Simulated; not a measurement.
**Mo$_{6}$BrN$_{3}$: single-point calculation**

System: Mo$_{6}$BrN$_{3}$ (slab, 10 atoms in the cell).
Method: DFT, PBE, plane waves, PAW, no spin polarisation.

The structure derives from an entry of the Crystallography Open Database. Figures and captions count atoms from 1; the log counts them from 0 in places.

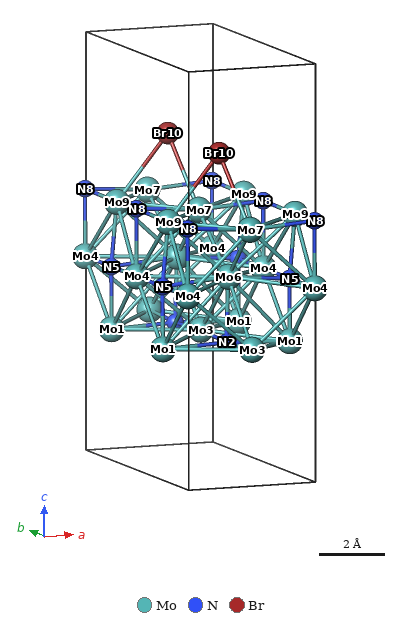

Figure 1. The structure (ball-and-stick view of the 1 × 2 repeat of the cell, with the vacuum cut short, seen slightly off an axis; atoms are numbered from 1 in the order of the input). An atom can appear more than once, as a periodic image.

Input file:
```yaml
crystal:
  lattice:
    - [4.2534411086, 0.0, 0.0]
    - [0.0, 4.2534411086, 0.0]
    - [0.0, 0.0, 23.1862380249]
  atoms:
    - { symbol: Mo, position: [0.0, 0.5, 0.3665967714] }
    - { symbol: "N", position: [0.5, 0.5, 0.3702958394] }
    - { symbol: Mo, position: [0.5, 0.0, 0.3739949074] }
    - { symbol: Mo, position: [-0.008207042, -0.0050244895, 0.4522804367] }
    - { symbol: "N", position: [-0.0055114215, 0.4953123115, 0.4516907709] }
    - { symbol: Mo, position: [0.5065534909, 0.4806038632, 0.4599279126] }
    - { symbol: Mo, position: [0.4910470474, 0.0183485188, 0.5364429171] }
    - { symbol: "N", position: [-0.0153347923, -0.0186761924, 0.5442683057] }
    - { symbol: Mo, position: [0.033802432, 0.4842832998, 0.5393841609] }
    - { symbol: Br, position: [0.3848086184, 0.3573546584, 0.6323716402] }
basis:
  ecutwfc: 420
kpoints:
  mp_grid: { grid: [7, 7, 1] }
hamiltonian:
  xc: pbe
scf:
  occupations: { method: gaussian, width: 0.1 }
  eigensolver: { kind: davidson }
output:
  forces: true
  eigenvalues: true
efield:
  axis: 3
  dipole_correction: true
  ramp_width: 0.04
```

Hardware: 2 threads of Arm Neoverse V1, 24 GiB of memory available, shared host.

Command:
```bash
dft run input.yaml --threads 2 --pin off --max-ram 5120MiB --backend cpu --events-out ev --progress --plain --runs-dir out
```

What the program printed:
```
Engine: dft, aarch64-unknown-linux-gnu
Pseudopotentials: kind: paw
Pseudopotential: Mo, paw, valence charge 14, recommended cutoff 420 eV (normal), Mo.paw
Pseudopotential: N, paw, valence charge 5, recommended cutoff 420 eV (normal), N.paw
Pseudopotential: Br, paw, valence charge 7, recommended cutoff 420 eV (normal), Br.paw
Functional definition: PBE
  parameter kappa = 0.804
  parameter beta = 0.06672455060314922
  exchange = pbe_x(kappa = kappa, mu = beta*pi^2/3)
  correlation = pbe_c(beta = beta)
Crystal: 10 atoms, lattice volume = 419.480 Å³
Basis set: ecut = 420 eV, 8141 PW (Γ), exchange–correlation on 60×60×320 points (8 copies of the dense FFT grid, shifted against one another)
Bands: 64, of which v1, the nominal top of the filled ones, is band 53 counted from 1 (52 counted from 0)
Symmetry: 1 space group operations
Space group: P1 (ITA 1), of the structure as read, at distance tolerance 7.5e-5 Å
k-points: 25 of 49 (time reversal used)
Non-local potential: Mo, projectors of the file, l = 0: 3, l = 1: 2, l = 2: 2, l = 3: 1
Non-local potential: N, projectors of the file, l = 0: 2, l = 1: 2, l = 2: 1
Non-local potential: Br, projectors of the file, l = 0: 2, l = 1: 2, l = 2: 2
PAW form: soft (Blöchl's): semilocal exchange-correlation on the pseudo side does not see the compensation charge
PAW one-centre angular grid: Mo, 590 points (default); XC on 64 Gauss nodes
PAW one-centre angular grid: N, 110 points (default); XC on 64 Gauss nodes
PAW one-centre angular grid: Br, 110 points (default); XC on 64 Gauss nodes
Initial density: superposition of atomic densities (neutral atoms: chi_scale 0, normalization atom), corrected by the library's trained network
Initial wavefunctions: pseudopotential atomic-orbital guess
Functional: x = pbe(κ = 0.804, μ = 0.2195149727645171), c = pbe(β = 0.06672455060314922)
SCF iter   1: F=—  HF=-33671.307625 eV  |F-HF|=—  |Δ(HF+E_count)|=         —  Δρ=7.51e-3  dr2=1.80e0  ethr=1.77e-3  p=-0.079 e·Å  D=-3.40e-2 V/Å  ΔV_dip=0.79 eV  dr2_dipole=4.01e-1  V_vac-E_F(+/−)=4.58/3.79 eV  ⟨swp⟩=6.0  Hψ=6536  notcnv=0
efield: sawtooth ramp at fractional position 0.9795 (placed from the atoms, in the widest stretch of the axis that holds none; the zero of the levels goes with the place), width 0.0400; the density the first Hamiltonian is built on has a dipole p = -0.079 e·Å; the dipole correction subtracts the counter field D = -3.40e-2 V/Å, which shifts the + side's vacuum level by +0.79 eV against the − side's; the planar-averaged density in the ramp window peaks in size at 2.9e-5 e/Å³
preconditioner: auto → LDOS  [metal: Δε(μ)=0.009 eV  Ē_g=6.648 eV  σ=0.100 eV  W_gap=0.05  n_scr=80 (ndim 8)  ℏωp=13.8 eV  f_vac=0.607  D(μ)=7.84/eV (n_scr^D=48)  β→1.0]
iter 2 solved again at ethr=7.36e-5 eV; its pass at ethr=1.70e-3 eV (dr2=7.81e-2 eV) is discarded
SCF iter   2: F=—  HF=-33671.267752 eV  |F-HF|=—  |Δ(HF+E_count)|=   3.99e-2  Δρ=3.43e-3  dr2=1.12e-1  ethr=7.36e-5  p=-0.082 e·Å  D=-3.52e-2 V/Å  ΔV_dip=0.82 eV  dr2_dipole=5.30e-3  V_vac-E_F(+/−)=4.74/3.93 eV  ⟨swp⟩=5.5  Hψ=6819  notcnv=0
eigensolver tolerance schedule calibrated: the retry pair's looser diagonalisation under-reported the residual by θ = 0.30 (0.22/decade); ethr = c·dr2/N_el runs at the constant in force after the calibration composes with the one it found (an armed cap, an earlier calibration), c = 2.0e-2
SCF iter   3: F=—  HF=-33671.258610 eV  |F-HF|=—  |Δ(HF+E_count)|=   9.14e-3  Δρ=9.64e-4  dr2=1.38e-2  ethr=2.13e-5  p=-0.066 e·Å  D=-2.86e-2 V/Å  ΔV_dip=0.66 eV  dr2_dipole=2.35e-3  V_vac-E_F(+/−)=4.65/3.99 eV  ⟨swp⟩=4.4  Hψ=4363  notcnv=0
SCF iter   4: F=—  HF=-33671.257580 eV  |F-HF|=—  |Δ(HF+E_count)|=   1.03e-3  Δρ=2.40e-4  dr2=7.94e-4  ethr=2.62e-6  p=-0.066 e·Å  D=-2.84e-2 V/Å  ΔV_dip=0.66 eV  dr2_dipole=1.64e-4  V_vac-E_F(+/−)=4.68/4.02 eV  ⟨swp⟩=3.1  Hψ=3817  notcnv=0
SCF iter   5: F=—  HF=-33671.257403 eV  |F-HF|=—  |Δ(HF+E_count)|=   1.77e-4  Δρ=1.04e-4  dr2=1.10e-4  ethr=1.51e-7  p=-0.063 e·Å  D=-2.72e-2 V/Å  ΔV_dip=0.63 eV  dr2_dipole=2.49e-7  V_vac-E_F(+/−)=4.68/4.05 eV  ⟨swp⟩=4.8  Hψ=4412  notcnv=0
SCF iter   6: F=—  HF=-33671.257396 eV  |F-HF|=—  |Δ(HF+E_count)|=   6.78e-6  Δρ=3.81e-5  dr2=1.67e-5  ethr=2.09e-8  p=-0.062 e·Å  D=-2.68e-2 V/Å  ΔV_dip=0.62 eV  dr2_dipole=5.39e-9  V_vac-E_F(+/−)=4.68/4.06 eV  ⟨swp⟩=4.1  Hψ=4277  notcnv=0
SCF iter   7: F=—  HF=-33671.257582 eV  |F-HF|=—  |Δ(HF+E_count)|=   1.85e-4  Δρ=1.50e-5  dr2=2.00e-6  ethr=3.17e-9  p=-0.062 e·Å  D=-2.65e-2 V/Å  ΔV_dip=0.62 eV  dr2_dipole=2.04e-8  V_vac-E_F(+/−)=4.68/4.07 eV  ⟨swp⟩=4.7  Hψ=4382  notcnv=0
SCF iter   8: F=—  HF=-33671.257583 eV  |F-HF|=—  |Δ(HF+E_count)|=   1.51e-6  Δρ=5.87e-6  dr2=2.79e-7  ethr=3.81e-10  p=-0.061 e·Å  D=-2.64e-2 V/Å  ΔV_dip=0.61 eV  dr2_dipole=9.55e-9  V_vac-E_F(+/−)=4.68/4.07 eV  ⟨swp⟩=4.7  Hψ=3976  notcnv=0
SCF iter   9: F=-33671.257583 eV  HF=-33671.257583 eV  |F-HF|=8.03e-8  |Δ(HF+E_count)|=   1.55e-7  Δρ=2.01e-6  dr2=2.34e-8  ethr=5.30e-11  p=-0.061 e·Å  D=-2.64e-2 V/Å  ΔV_dip=0.61 eV  dr2_dipole=2.36e-13  V_vac-E_F(+/−)=4.68/4.07 eV  ⟨swp⟩=4.1  Hψ=4179  notcnv=0
SCF 1 converged in 9 iterations: F = -33671.257583 eV  dr2 = 2.34e-8
  Residual-converged pass: ⟨swp⟩=3.1  Hψ=3153  notcnv=0  max |occ|·‖R‖ = 6.6e-6 eV (tolerance 6.7e-6 eV)  dr2=2.28e-8  dr2_onsite=4.83e-10  max |Δocc| = 8.4e-9
  greatest PAW one-centre occupation: 0.998 electrons in one spin orbital (limit 2), on the Mo atom at site 5 (counted from 0), in its partial waves of l = 0
SCF converged after 9 iterations
Free energy (F): -33671.257583 eV
Harris-Foulkes:  -33671.257583 eV  (|F-HF|=8.03e-8)
Internal energy: -33671.218201 eV  (E = F + TS)
E sigma→0 (E₀):  -33671.237892 eV
Entropy (-TS):   -0.039382 eV (-3.938 meV/atom)
Fermi energy:    2.810720 eV
Dipole field:    D = -0.026417 V/Å  (p = -0.061240 e·Å, saw-weighted, corrected)
Work function:   Φ+ = 4.6812 eV   Φ− = 4.0687 eV
Levels:          The Fermi level and band energies are counted from a zero that moves with the ramp; work functions are not
--- Per-component energies (eV) ---
  E_band       = -2041.265818
  E_kinetic    = 3162.361315
  E_local      = -118201.418733  (includes V_loc(G=0)·N_el)
  E_nonlocal   = 1064.408520
  E_hartree    = 57282.188465
  E_xc         = -1539.044523
  E_vxc        = -1698.066334  (∫ρ·V_xc dr)
  E_paw        = -21835.003497  (= ΣΔE_a)
  E_vpaw       = -930.806302  (= ΣTr[D̂ρ^β])
  E_aug_tail   = 0.000562  (compensation charges beyond the density's cutoff)
  E_efield     = 0.000809  (sawtooth field / dipole correction)
  E_vefield    = -2.134101  (∫n·V_field dr)
  E_ewald      = 46395.288880
  E_smearing   = -0.039382  (= −TS)
  E_closure    = -0.000000  (closes the sum)
  Σ components = -33671.257583   (vs F -33671.257583, Δ=0.00e0)
--- Forces (eV/Å), atoms counted from 1 ---
  atom   1  Mo    -0.00893657     0.05652065     1.42630702
  atom   2  N     -0.04000118    -0.05169712    -1.70440114
  atom   3  Mo     0.04179274     0.00136997     0.26719318
  atom   4  Mo    -0.01071352    -0.01101353    -0.00291419
  atom   5  N      0.02520384     0.01728220     0.00070633
  atom   6  Mo    -0.02076569    -0.00784128     0.01202208
  atom   7  Mo     0.01129969    -0.01434669     0.01466878
  atom   8  N      0.00316192    -0.01030400    -0.00725244
  atom   9  Mo     0.00052292     0.01815389     0.00752921
  atom  10  Br    -0.00155712     0.00187349    -0.01383600
  max |Σ_I F_I| component: 2.28e-5 eV/Å
--- Band table (eV; the first three rows and the last of 25) ---
  k-point 0: bands = ["-59.0281", "-58.9378", "-58.7722", "-58.6921", "-58.5518", "-58.3892", "-33.5055", "-33.4252", "-33.4020", "-33.3887", "-33.1580", "-33.1322", "-32.9483", "-32.9113", "-32.8519", "-32.7953", "-32.7324", "-32.6776", "-32.6234", "-32.5392", "-32.4557", "-32.3834", "-32.2507", "-32.2144", "-14.7327", "-13.3984", "-13.3762", "-12.8169", "-4.0965", "-3.3394", "-3.0086", "-2.7806", "-2.3467", "-2.1972", "-2.1070", "-1.9870", "-1.9515", "-1.5511", "-1.4224", "-1.2597", "-0.8678", "-0.7673", "-0.6071", "-0.3670", "-0.1167", "0.3736", "0.4698", "1.1692", "1.3931", "1.4941", "1.7918", "1.9274", "2.4696", "2.7807", "3.2049", "3.3866", "3.4881", "3.8258", "4.2702", "4.3765", "4.4797", "4.6198", "4.7639", "5.1141"]
  k-point 1: bands = ["-59.0261", "-58.9363", "-58.7706", "-58.6945", "-58.5539", "-58.3899", "-33.5059", "-33.4731", "-33.3812", "-33.3478", "-33.1510", "-33.1305", "-32.9614", "-32.9105", "-32.8640", "-32.7942", "-32.7468", "-32.6855", "-32.5890", "-32.5480", "-32.4735", "-32.3738", "-32.2586", "-32.2196", "-14.6149", "-13.2911", "-13.2576", "-12.7974", "-4.2161", "-3.5326", "-3.5012", "-2.7673", "-2.4688", "-2.3262", "-2.1170", "-2.0203", "-1.9224", "-1.6430", "-1.5241", "-1.3802", "-0.9864", "-0.8598", "-0.5426", "-0.2794", "-0.0698", "0.3892", "0.5187", "1.1961", "1.3587", "1.5438", "1.7055", "2.0564", "2.5247", "2.9545", "3.0888", "3.3198", "3.6547", "3.9525", "4.2043", "4.2581", "4.4568", "4.7111", "4.8996", "5.0647"]
  k-point 2: bands = ["-59.0215", "-58.9328", "-58.7662", "-58.7006", "-58.5586", "-58.3913", "-33.5472", "-33.4700", "-33.3464", "-33.3272", "-33.1332", "-33.0926", "-32.9918", "-32.9283", "-32.8800", "-32.8196", "-32.7618", "-32.6555", "-32.5949", "-32.5650", "-32.4709", "-32.3722", "-32.2692", "-32.2313", "-14.3306", "-13.0514", "-12.9703", "-12.7336", "-4.5572", "-4.4585", "-3.7682", "-3.2102", "-3.0054", "-2.6271", "-2.5676", "-2.1501", "-1.9112", "-1.8008", "-1.6021", "-1.0126", "-0.8616", "-0.8112", "-0.3021", "-0.0859", "0.1562", "0.5165", "0.7004", "1.1904", "1.4189", "1.5051", "1.7213", "2.4961", "2.5511", "2.8527", "2.9652", "3.2738", "3.5752", "3.7024", "4.0129", "4.2570", "4.3973", "4.5836", "4.7242", "4.8453"]
  k-point 24: bands = ["-59.0145", "-58.9314", "-58.7500", "-58.7231", "-58.5564", "-58.3954", "-33.6599", "-33.4390", "-33.3420", "-33.2836", "-33.1283", "-33.1049", "-32.9864", "-32.9643", "-32.9343", "-32.7615", "-32.7244", "-32.6838", "-32.6063", "-32.5546", "-32.4582", "-32.3424", "-32.2710", "-32.2501", "-13.9934", "-12.8514", "-12.6239", "-12.5333", "-5.3257", "-4.6963", "-4.0998", "-3.9610", "-3.8229", "-2.9081", "-2.7201", "-2.6155", "-2.5276", "-1.8585", "-1.3564", "-0.9204", "-0.5678", "-0.2369", "0.0536", "0.2158", "0.3595", "0.4974", "0.7525", "0.8708", "1.2154", "1.7931", "1.8927", "2.3616", "2.5940", "2.8595", "3.1053", "3.3540", "3.4954", "3.6932", "3.9624", "4.1107", "4.2655", "4.4707", "4.9074", "5.0086"]
```

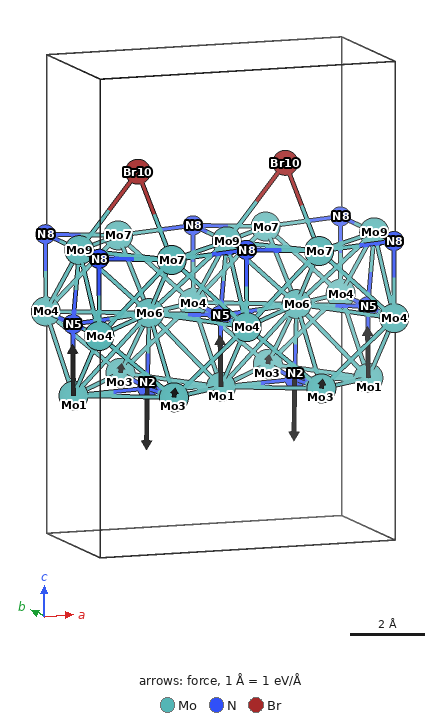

Figure 2. Forces on the atoms as black arrows (ball-and-stick view of the 2 × 1 repeat of the cell, with the vacuum cut short, seen slightly off an axis; atoms are numbered from 1 in the order of the input); the smallest are left out. The largest act on N2 (1.71 eV/Å); Mo1 (1.43 eV/Å). The geometry is not a stationary point of this energy.

Results in brief:

- outcome: converged
- electrons treated: 106
- free energy: −33671.2576 eV
- Fermi energy: 2.811 eV
- gap on the k-point mesh: none (metallic)
- largest force (length of the vector): 1.706 eV/Å
- wall time: 60 s (CPU time 2 min)
- peak memory: 0.8 GiB

Settings chosen away from the usual ones: scf.eigensolver.kind set to davidson.
